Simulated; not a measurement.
# NaTcO₄: reflectivity and absorption

NaTcO₄ in the tetragonal space group I4₁/a, with a = 5.295 Å and c = 11.747 Å. The program computed the response with LDA, for independent particles, on a mesh of 6 × 6 × 6 k-points, with Gaussian lines of 0.17 eV full width. The curves follow from the dielectric function for the field across the optic axis.

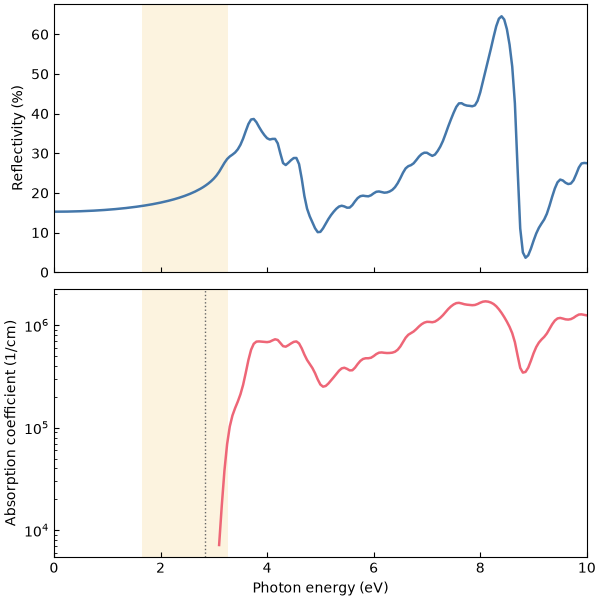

At normal incidence a surface in air reflects 17.5 % of light of 2.0 eV. In the range shown reflectivity peaks at 8.4 eV with 65 %. The dotted line marks the smallest vertical gap on the mesh, 2.83 eV. The absorption curve is drawn from 3.1 eV on, since nearer the gap the width of the lines shapes it. At 4.0 eV the coefficient is 680000 per cm, so the intensity falls to 1/e within 14.6 nm. Visible light is shaded.

Small bumps, above all near the onset, can be left over from the k-mesh. Excitons are missing, so measured absorption is stronger near its onset. Local fields are left out too. LDA as a rule gives too small a gap, so direct absorption probably starts at a higher energy in the real crystal.

Run time: 86 s on 4 threads of AMD EPYC 7R13 (Zen 3), shared host (SCF and optical response, LDA, NaTcO4, 12 atoms, k-mesh 6×6×6, cutoff 500 eV, dense mesh 6×6×6).
